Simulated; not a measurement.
# Structure of NbTe₂

NbTe₂ in the monoclinic space group C2/m, with a = 14.050 Å, b = 3.547 Å, c = 9.006 Å and β = 108.8°. The picture shows the structure after relaxing cell and atoms with PBEsol with D3(BJ) dispersion.

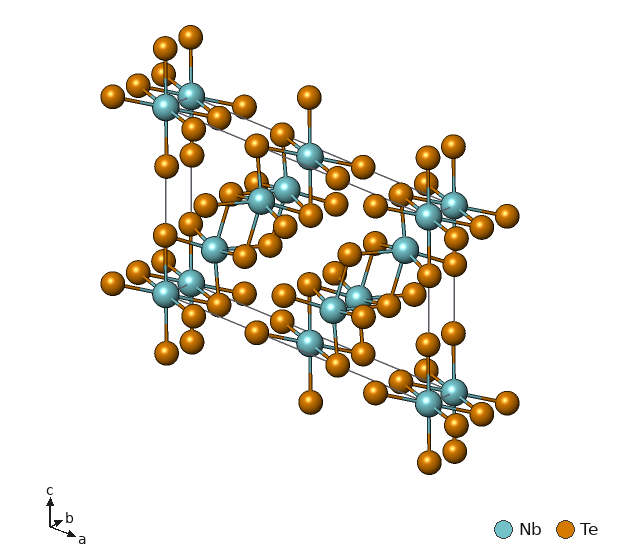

Thin lines mark the conventional cell. Atoms beyond the cell are drawn where they complete the neighbours of those inside.

Around each Nb lie six Te, 2.65–2.85 Å away. Each Te is bound to three Nb. The bonds drawn link the atoms into layers; none run from one layer to the next.

The conventional cell holds 6 formula units in 424.8 Å³, which makes a density of 8.16 g/cm³.

Cost of the run (cell relaxation, PBEsol+D3(BJ), NbTe2, 9 atoms, k-mesh 8×8×4, cutoff 420 eV): 79 s of wall time on 8 threads of Arm Neoverse V2, shared host.
